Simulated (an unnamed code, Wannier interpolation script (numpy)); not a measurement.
# MnHg: cost and accuracy of the Hall conductivities, part 2 of 2

Cheaper and tighter settings are run for MnHg. Which results move, and what do they cost?

unnamed code; PBE, plane waves, spinors with spin–orbit coupling; Wannier interpolation.

So far. Step 5 (SCF on spinors, the unnamed code): The run ends ferromagnetic, in the typed pattern. Step 5 (SCF on spinors, the unnamed code): Against the run before, the free energy moves by -261 meV an atom.

## (7) Berry-phase sums

Level of this step: Wannier interpolation of PBE plane-wave DFT on spinors with spin-orbit coupling, norm-conserving fully relativistic potentials; rigid bands, intrinsic parts; majority spin along the axis (Wannier interpolation script (numpy)).

The script again builds its own model from the overlaps and sums it.

Contents of berry.in:

```
seed = w
model = projections
fermi_energy = 16.37080
temperature = 300
threads = 2
electrons = 19
moments = 0.000 0.000 3.658  -0.000 0.000 0.021
meshes = 16 16 16  36 36 36  56 56 56
reduce_mesh = true
outer_window = 6.48 52.15
frozen_window = 6.48 19.37
subspace_iterations = 15
spread_steps = 150
start = atomic
l_leaves_out = 2 5  # p shells of the metals
broadening = 0.2
plane = -0.0 -0.5 -0.5  0 1 0  0 0 1
plane_points = 61
node_window = 0.2
node_mesh = 14
tight_binding_limit = true
bands_file = bands.tsv
path = 0 0 0  0 0.5 0  0.5 0.5 0  0 0 0  0.5 0.5 0.5  0 0.5 0
check_window = 1.5
```

On the command line:

```
$ python berry.py berry.in
```

Numbers of over 12 decimals in the logs are rounded to 6 here.

The program printed:

```text
Wannier interpolation of Berry-phase quantities

 bands 92, functions 36, k-points 64 (4 4 4), neighbours 6
 states in the outer window: 65 to 75; frozen: 22 to 26
 subspace: Omega_I = 25.6469 A^2 after 15 iterations; least singular value of the projections 1.20e-01; spread descent 150 steps; share on the trial orbitals 0.9876
 total spread 31.7388 A^2
   n      centre (A)                     spread (A^2)
   1    1.6672    0.9866    1.6588     1.0005
   2    1.6571    2.3802    1.6577     1.0442
   3    1.6601    1.6562    0.9868     1.0074
   4    1.6579    1.6576    0.9336     1.0440
   5    0.9853    1.6475    1.6553     1.0013
   6    0.9341    1.6572    1.6572     1.0440
[...]
sums are averaged over 16 operations of the point group (8 with time reversal)
 Fermi level of the model for 19 electrons at 300 K: 16.3023 eV (-69 meV from the typed one)

 bands on the path within 1.5 eV of the Fermi level: miss against the run's own, r.m.s. 20.9 meV, largest 139 meV (678 levels)
 model ready after 19 s

 anomalous Hall conductivity at the Fermi level (S/cm)
   mesh            T = 0: yz          zx          xy    |  T: yz          zx          xy       seconds   points summed
   16   16   16          0.0         0.0       -47.9  |         0.0         0.0       -46.8       5.7      4096
   36   36   36          0.0         0.0       157.4  |         0.0         0.0        58.9       6.7      4800
   56   56   56          0.0         0.0         1.4  |         0.0         0.0        14.1      26.9     18432
 mesh 16 16 16: spin Hall z:xy x:yz y:zx      63.5      31.9     -96.6; orbital     982.6     946.4     997.4; Nernst   0.000   0.000  -0.123
 mesh 36 36 36: spin Hall z:xy x:yz y:zx     124.5     -23.8     -79.1; orbital     993.2     973.3    1017.4; Nernst   0.000   0.000   0.134
 mesh 56 56 56: spin Hall z:xy x:yz y:zx     102.9      -6.7     -76.3; orbital     998.3     972.9    1018.2; Nernst   0.000   0.000  -0.215
 without the off-diagonal position elements, mesh 36 36 36, at T:         0.0         0.0        69.6
 largest part removed by the averaging on the shifted mesh 16 16 16 (noise of model and mesh): ahc 5, shc 77, ohc 29

 at the Fermi level, T = 300 K: states below 19.002, density of states 1.210 /eV a cell
 anomalous Nernst conductivity yz zx xy (A/(m K)):     0.000     0.000    -0.215
 plasma energies xx yy zz (eV):    6.043    6.043    5.863
 spin moment of the model (muB):    0.000    0.000    4.031
 orbital moment about the atoms (muB):   0.0000   0.0000   0.0113
 spin Hall conductivity ((hbar/e) S/cm); rows current, columns field
   x         0.0        0.0        0.0
             0.0        0.0       -6.7
             0.0       76.3        0.0
   y         0.0        0.0        6.7
             0.0        0.0        0.0
           -76.3        0.0        0.0
   z         0.0      102.9        0.0
          -102.9        0.0        0.0
             0.0        0.0        0.0
 orbital (atom-centred) Hall conductivity ((hbar/e) S/cm); rows current, columns field
   x         0.0        0.0        0.0
             0.0        0.0      972.9
             0.0    -1018.2        0.0
   y         0.0        0.0     -972.9
             0.0        0.0        0.0
          1018.2        0.0        0.0
   z         0.0      998.3        0.0
          -998.3        0.0        0.0
             0.0        0.0        0.0
[...]
curvature map on 61 x 61 points: largest |Omega| x y z (A^2)        2.7       30.9       17.9

 touching points of neighbouring bands within 0.2 eV: 16 found (4 s; the search isn't exhaustive)
    k (fractional)              lower band  E-EF (eV)  Chern number
  -0.2666   0.0665   0.0000       19       0.197 line or unresolved
  -0.0330  -0.2638   0.0000       19       0.194 line or unresolved
  -0.2637  -0.0210   0.0000       19       0.192 line or unresolved
  -0.2644   0.0430   0.0000       19       0.195 line or unresolved
  -0.0127  -0.2632   0.0000       19       0.192 line or unresolved
   0.0000   0.0000  -0.2611       19       0.193       -1
   0.2909   0.1668   0.0000       19       0.163 line or unresolved
   0.1928   0.3005   0.0000       19       0.113 line or unresolved
  -0.2846  -0.1483   0.0000       19       0.184 line or unresolved
   0.2640   0.0274   0.0000       19       0.193 line or unresolved
  -0.0488  -0.2649   0.0000       19       0.195 line or unresolved
   0.3154   0.2220   0.0000       19       0.017 line or unresolved
   0.1873   0.2980   0.0000       19       0.127 line or unresolved
   0.0000   0.0000   0.2611       19       0.193       +1
  -0.3324   0.2519   0.0000       19      -0.121 line or unresolved
   0.1887  -0.2995   0.0000       19       0.121 line or unresolved

 done after 71 s
```

Run time: 71 s. Hardware: 2 threads of Arm Neoverse V1, shared host; peak memory 0.33 GiB; 2 min of CPU time.

Counting electrons on the dense mesh moves the Fermi energy by -69 meV from the typed one; the mesh and smearing of the self-consistent run and the miss of the model all enter. All sums of the script use the moved value.

The model follows the run's bands within 1.5 eV of the Fermi energy to 21 meV r.m.s. and 139 meV at worst, inside the 50 and 400 meV that were set as limits.

On the meshes from coarse to fine the Hall conductivity along the spin axis at 300 K reads -47, 59 and 14 S/cm. The value is small, and the last step changes it by about 45.

On the meshes from coarse to fine the spin Hall component z:xy at 300 K reads 64, 124 and 103 (hbar/e) S/cm. The last step changes it by about 21 %, so the sum is not converged.

## (8) SCF on spinors, the unnamed code

The chain is run anew with the cutoff, the self-consistent mesh, the Wannier mesh and the top of the frozen window raised together, so their effects aren't told apart.

Starting order: parallel moments, majority spin along (0.00, 0.00, 1.00).

Contents of input.yaml:

```yaml
crystal:
  lattice:
    - [3.315, 0.0, 0.0]
    - [0.0, 3.315, 0.0]
    - [0.0, 0.0, 3.315]
  atoms:
    - { symbol: Mn, position: [0.5, 0.5, 0.5], spin: 3.5, spin_axis: [0.0, 0.0, 1.0] }
    - { symbol: Hg, position: [0.0, 0.0, 0.0] }
kpoints:
  mp_grid: { grid: [8, 8, 8] }
  band_path:
    path:
      - [0.0, 0.0, 0.0]
      - [0.0, 0.5, 0.0]
      - [0.5, 0.5, 0.0]
      - [0.0, 0.0, 0.0]
      - [0.5, 0.5, 0.5]
      - [0.0, 0.5, 0.0]
    npoints: 15
scf:
  occupations: { method: fermi_dirac, width: 0.05 }
  n_extra_bands: 19
  max_iter: 120
hamiltonian:
  xc: pbe
  pseudopotentials: { kind: nc_fr }
magnetization:
  noncollinear: true
  spin_orbit: true
basis:
  ecutwfc: 1310.0
output:
  write_bands: true
  eigenvalues: true
checkpoint:
  write: ck
```

On the command line:

```
$ dft run input.yaml --threads 2 --pin off --max-ram 5120MiB --backend cpu --events-out ev --progress --plain --runs-dir out
```

The program printed:

```text
[...]
Crystal: 2 atoms, lattice volume = 36.429 Å³
Basis set: ecut = 1310 eV, 3887 PW (Γ)
Bands: 54, of which v1, the nominal top of the filled ones, is band 35 counted from 1 (34 counted from 0)
Symmetry: 8 space group operations + 8 with time reversal
[...]
k-points: 75 of 512 (time reversal used)
Projection manifold: j_resolved (fully-relativistic pseudo-atomic orbitals)
[...]
k-point 0: bands = [... 31 lower, 14.0730, 14.1155, 16.7037, 16.7074, 17.8040, 17.8374, 17.8754, 20.2050, ... 15 higher]
  k-point 1: bands = [... 31 lower, 13.9912, 14.0404, 16.6025, 16.6520, 17.5250, 17.6538, 17.8075, 19.2659, ... 15 higher]
  k-point 2: bands = [... 31 lower, 13.7262, 13.9608, 15.7034, 16.5155, 16.7142, 17.1987, 17.2456, 17.7353, ... 15 higher]
  k-point 74: bands = [... 31 lower, 14.4518, 14.6790, 14.9178, 16.6147, 16.7544, 18.3119, 18.3158, 19.7520, ... 15 higher]
[key lines of the parts left out:]
SCF converged after 11 iterations
Magnetization: |M| = 3.9432 μB,  M = (+0.0000, -0.0000, +3.9432) μB
Free energy (F): -7503.513159 eV
Fermi energy:    16.292874 eV
```

It took 2.4 min on 2 threads; peak memory 1.2 GiB.

Read from the output:

```
Fermi energy  : 16.29 eV
magnetization : 3.943 μB
```

The run ends ferromagnetic, in the typed pattern.

Against the run before, the free energy moves by -51 meV an atom.

## (9) Overlaps and projections

The Wannier step is made anew for this run.

Trial orbitals: Mn 4s, Mn 4p, Mn 3d, Hg 6s, Hg 6p and Hg 5d (36 spinor functions). The windows are counted from the Fermi energy of the run before: outer to 35.9 eV above it, frozen to 4.0 eV.

input.yaml, the sections that differ from step 8:

```yaml
kpoints:
  mp_grid: { grid: [8, 8, 8] }
checkpoint:
  read: ck
  post_process_only: true
output:
  wannier:
    kmesh: [5, 5, 5]
    projections:
      - { species: Mn, l: s, shell: 4 }
      - { species: Mn, l: p, shell: 4 }
      - { species: Mn, l: d, shell: 3 }
      - { species: Hg, l: s, shell: 6 }
      - { species: Hg, l: p, shell: 6 }
      - { species: Hg, l: d, shell: 5 }
    seedname: w
    disentanglement:
      window: [6.5, 52.23]
      frozen_window: [6.5, 20.29]
      conv_tol: 1.0e-07
      mix: 1.0
    minimise: true
    conv_tol: 1.0e-05
    max_iter: 1500
    write_tb: true
    ahc: { kmesh: [15, 15, 15], sigma_tolerance_s_per_cm: 50.0 }
# crystal, scf, hamiltonian, magnetization, basis: as in step 8
```

The program printed:

```text
Mn: the file doesn't list 4p, so it is added from the neutral free atom
Hg: the file doesn't list 6p, so it is added from the neutral free atom
[...]
Crystal: 2 atoms, lattice volume = 36.429 Å³
Basis set: ecut = 1310 eV, 3887 PW (Γ)
Bands: 54, of which v1, the nominal top of the filled ones, is band 35 counted from 1 (34 counted from 0)
Symmetry: 8 space group operations + 8 with time reversal
[...]
k-point 0: bands = [... 31 lower, 14.0730, 14.1155, 16.7037, 16.7074, 17.8040, 17.8374, 17.8754, 20.2050, ... 15 higher]
  k-point 1: bands = [... 31 lower, 13.9912, 14.0404, 16.6025, 16.6520, 17.5250, 17.6538, 17.8075, 19.2659, ... 15 higher]
  k-point 2: bands = [... 31 lower, 13.7262, 13.9608, 15.7034, 16.5155, 16.7142, 17.1987, 17.2456, 17.7353, ... 15 higher]
  k-point 74: bands = [... 31 lower, 14.4518, 14.6790, 14.9178, 16.6147, 16.7544, 18.3119, 18.3158, 19.7520, ... 15 higher]
[...]
[key lines of the parts left out:]
Magnetization: |M| = 3.9432 μB,  M = (+0.0000, -0.0000, +3.9432) μB
Free energy (F): -7503.513159 eV
Fermi energy:    16.292874 eV
```

The job ended after 5.5 min (2 threads; peak memory 2.5 GiB).

Read from the output:

* gauge-invariant spread: 26.73 Å²
* total spread: 33.09 Å²
* line searches of the spread: 32
* subspace iterations: 50
* mean miss of frozen states between mesh points: 0.007247 eV

The run warns that some states missed the solver's threshold; the test on the path below shows whether that reached the model.

## (10) Sums over the zone

The script again builds its own model from the overlaps and sums it.

Contents of berry.in:

```
seed = w
model = projections
fermi_energy = 16.29287
temperature = 300
threads = 2
electrons = 19
moments = -0.000 -0.000 3.617  0.000 0.000 0.005
meshes = 15 15 15  35 35 35  55 55 55
reduce_mesh = true
outer_window = 6.5 51.56
frozen_window = 6.5 20.29
subspace_iterations = 15
spread_steps = 150
start = atomic
l_leaves_out = 2 5  # p shells of the metals
broadening = 0.1
plane = -0.0 -0.5 -0.5  0 1 0  0 0 1
plane_points = 61
node_window = 0.2
node_mesh = 14
tight_binding_limit = true
bands_file = bands.tsv
path = 0 0 0  0 0.5 0  0.5 0.5 0  0 0 0  0.5 0.5 0.5  0 0.5 0
check_window = 1.5
```

On the command line:

```
$ python berry.py berry.in
```

The program printed:

```text
Wannier interpolation of Berry-phase quantities

 bands 88, functions 36, k-points 125 (5 5 5), neighbours 6
 states in the outer window: 64 to 71; frozen: 24 to 26
 subspace: Omega_I = 26.6552 A^2 after 15 iterations; least singular value of the projections 1.20e-01; spread descent 47 steps; share on the trial orbitals 0.9898
 total spread 43.5846 A^2
   n      centre (A)                     spread (A^2)
   1    1.6575    1.6575    1.6575     1.6697
   2    1.6575    1.6575    1.6575     1.6212
   3    1.6575    1.6575    1.6575     1.9370
   4    1.6575    1.6575    1.6575     2.0379
   5    1.6575    1.6575    1.6575     1.9385
   6    1.6575    1.6575    1.6575     2.0381
[...]
sums are averaged over 16 operations of the point group (8 with time reversal)
 Fermi level of the model for 19 electrons at 300 K: 16.3057 eV (+13 meV from the typed one)

 bands on the path within 1.5 eV of the Fermi level: miss against the run's own, r.m.s. 21.9 meV, largest 114 meV (680 levels)
 model ready after 18 s

 anomalous Hall conductivity at the Fermi level (S/cm)
   mesh            T = 0: yz          zx          xy    |  T: yz          zx          xy       seconds   points summed
   15   15   15          0.0         0.0      -134.7  |         0.0         0.0      -100.2       5.2      3375
   35   35   35          0.0         0.0       -96.6  |         0.0         0.0       -22.0       7.3      5000
   55   55   55          0.0         0.0       -48.3  |         0.0         0.0       -39.1      22.5     15750
 mesh 15 15 15: spin Hall z:xy x:yz y:zx     113.8     -19.0    -101.4; orbital    1018.1    1014.3    1000.7; Nernst   0.000   0.000  -1.052
 mesh 35 35 35: spin Hall z:xy x:yz y:zx     104.3     -21.7     -84.5; orbital    1028.5     984.6    1035.5; Nernst   0.000   0.000  -0.590
 mesh 55 55 55: spin Hall z:xy x:yz y:zx     105.9     -25.4     -81.7; orbital    1024.4     978.3    1029.8; Nernst   0.000   0.000  -0.102
 without the off-diagonal position elements, mesh 35 35 35, at T:         0.0         0.0       -10.0
 largest part removed by the averaging on the shifted mesh 15 15 15 (noise of model and mesh): ahc 28, shc 159, ohc 104

 at the Fermi level, T = 300 K: states below 18.999, density of states 1.202 /eV a cell
 anomalous Nernst conductivity yz zx xy (A/(m K)):     0.000     0.000    -0.102
 plasma energies xx yy zz (eV):    5.800    5.800    5.692
 spin moment of the model (muB):    0.000    0.000    3.990
 orbital moment about the atoms (muB):   0.0000   0.0000   0.0094
 spin Hall conductivity ((hbar/e) S/cm); rows current, columns field
   x         0.0        0.0        0.0
             0.0        0.0      -25.4
             0.0       81.7        0.0
   y         0.0        0.0       25.4
             0.0        0.0        0.0
           -81.7        0.0        0.0
   z         0.0      105.9        0.0
          -105.9        0.0        0.0
             0.0        0.0        0.0
 orbital (atom-centred) Hall conductivity ((hbar/e) S/cm); rows current, columns field
   x         0.0        0.0        0.0
             0.0        0.0      978.3
             0.0    -1029.8        0.0
   y         0.0        0.0     -978.3
             0.0        0.0        0.0
          1029.8        0.0        0.0
   z         0.0     1024.4        0.0
         -1024.4        0.0        0.0
             0.0        0.0        0.0
[...]
curvature map on 61 x 61 points: largest |Omega| x y z (A^2)        0.0       25.8       15.4

 touching points of neighbouring bands within 0.2 eV: 20 found (6 s; the search isn't exhaustive)
    k (fractional)              lower band  E-EF (eV)  Chern number
  -0.2696   0.0738   0.0000       19       0.197 line or unresolved
   0.0738  -0.2696   0.0000       19       0.197 line or unresolved
   0.2930   0.1612   0.0000       19       0.160 line or unresolved
   0.1612   0.2930   0.0000       19       0.160 line or unresolved
   0.1647   0.2944   0.0000       19       0.154 line or unresolved
   0.2944   0.1647   0.0000       19       0.154 line or unresolved
  -0.2667  -0.0518   0.0000       19       0.194 line or unresolved
  -0.0518  -0.2667   0.0000       19       0.194 line or unresolved
  -0.2747  -0.1008   0.0000       19       0.198 line or unresolved
  -0.1008  -0.2747   0.0000       19       0.198 line or unresolved
   0.0000   0.0000  -0.2616       19       0.195       -1
  -0.0704   0.2691   0.0000       19       0.196 line or unresolved
   0.2691  -0.0704   0.0000       19       0.196 line or unresolved
   0.2754   0.1043   0.0000       19       0.198 line or unresolved
   0.1043   0.2754   0.0000       19       0.198 line or unresolved
  -0.0529   0.2668   0.0000       19       0.194 line or unresolved
   0.2668  -0.0529   0.0000       19       0.194 line or unresolved
   0.0000   0.0000   0.2616       19       0.195       +1
   0.0694   0.2689   0.0000       19       0.196 line or unresolved
   0.2689   0.0694   0.0000       19       0.196 line or unresolved

 done after 73 s
```

It took 74 s on 2 threads; peak memory 0.58 GiB; 2 min of CPU time.

The model follows the run's bands within 1.5 eV of the Fermi energy to 22 meV r.m.s. and 114 meV at worst, inside the 50 and 400 meV that were set as limits.

On the meshes from coarse to fine the Hall conductivity along the spin axis at 300 K reads -100, -22 and -39 S/cm. The last step changes it by about 44 %, so the sum is not converged.

On the meshes from coarse to fine the spin Hall component z:xy at 300 K reads 114, 104 and 106 (hbar/e) S/cm. The last step changes it by about 2 %, so at the Fermi energy the sum has settled for this model.

## (11) The runs together

```tsv
run	Hall conductivity along the spin axis (S/cm)	spin Hall conductivity ((hbar/e) S/cm)	miss along the path near the Fermi energy, r.m.s. (eV)	core-minutes
910 eV, SCF 5×5×5, Wannier 4×4×4	30	115	0.0225	10
1040 eV, SCF 6×6×6, Wannier 4×4×4	14	103	0.0209	13
1310 eV, SCF 8×8×8, Wannier 5×5×5	-39	106	0.0219	18
```

The runs together. The anomalous Hall conductivity by shift of the Fermi energy, zero at the neutral filling:

```tsv
shift of the Fermi energy (eV)	910 eV, SCF 5×5×5, Wannier 4×4×4 (S/cm)	1040 eV, SCF 6×6×6, Wannier 4×4×4 (S/cm)	1310 eV, SCF 8×8×8, Wannier 5×5×5 (S/cm)
-1.50	-148	-150	-139
-1.25	-214	-219	-148
-1.00	-289	-288	-218
-0.75	-359	-386	-375
-0.50	-216	-240	-263
-0.25	-75.4	-98.7	-129
0.00	30.5	14.1	-39.1
0.25	-49.2	-105	-68.2
0.50	-243	-264	-339
0.75	-264	-39.7	-57.2
1.00	-89.9	-170	-82.1
1.25	-73.4	-286	-378
1.50	238	329	229
```

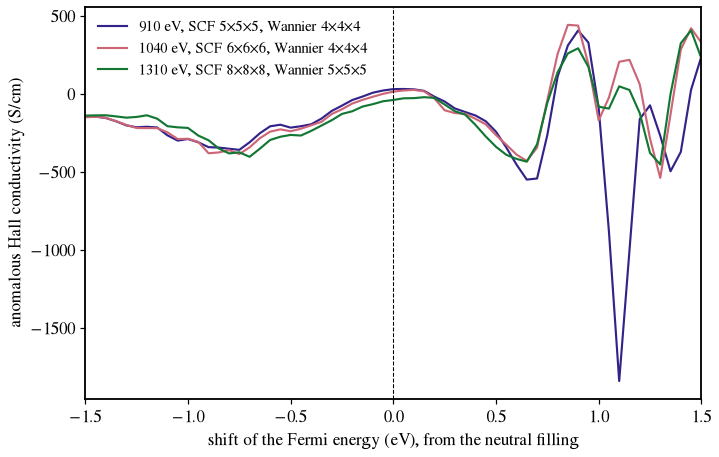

Anomalous Hall conductivity, plotted against shift of the Fermi energy.

## (12) Summary of results

| Property | Result |
| --- | --- |
| Hall conductivity along the spin axis, 910 eV, SCF 5×5×5, Wannier 4×4×4 | 30 S/cm, in doubt |
| Hall conductivity along the spin axis, 1040 eV, SCF 6×6×6, Wannier 4×4×4 | 14 S/cm, in doubt |
| Hall conductivity along the spin axis, 1310 eV, SCF 8×8×8, Wannier 5×5×5 | -39 S/cm, in doubt |

What this shows: From the first to the last of the runs compared the Hall conductivity along the spin axis goes from 30 to -39 S/cm, at 1.8 times the cost; the last two still differ by 53, so even the tightest is not shown to be converged. In doubt for 910 eV, SCF 5×5×5, Wannier 4×4×4: the Hall value (not converged in the mesh). In doubt for 1040 eV, SCF 6×6×6, Wannier 4×4×4: the Hall value (not converged in the mesh) and the spin Hall value (not converged in the mesh; on the coarsest mesh the averaging over the point group removed a part that isn't small against it). In doubt for 1310 eV, SCF 8×8×8, Wannier 5×5×5: the Hall value (not converged in the mesh; on the coarsest mesh the averaging over the point group removed a part that isn't small against it) and the spin Hall value (on the coarsest mesh the averaging over the point group removed a part that isn't small against it). The spin Hall value goes 115 → 103? → 106? (? marks a value in doubt). The net moment goes 4.05 → 4.03 → 3.94 μB, and the miss along the path 23 → 21 → 22 meV. Only the intrinsic part is computed; wherever there are carriers, scattering adds side-jump and skew parts of either sign. The typed magnetic state was kept; it was not shown to be the lowest, and a real sample may order otherwise.

[Logs and program files are shortened in this print: banners, set-up blocks, solver, clock and traceback lines can be left out without a mark of their own.]

[Logs are printed without paths, hosts, clocks, repeated set-up lines and the standing remarks that a program may print on its own settings, such as how far it seeks lower states.]

[Hosts, paths, dates, database ids (printed as entryN), source tags and the programs' standing remarks are cut or masked in the printed files.]

[Where a cell is said to come from a database of computed structures, the database is the Materials Project.]

[Lattice constants of own cells that a recipe calls measured were typed without a cited source.]
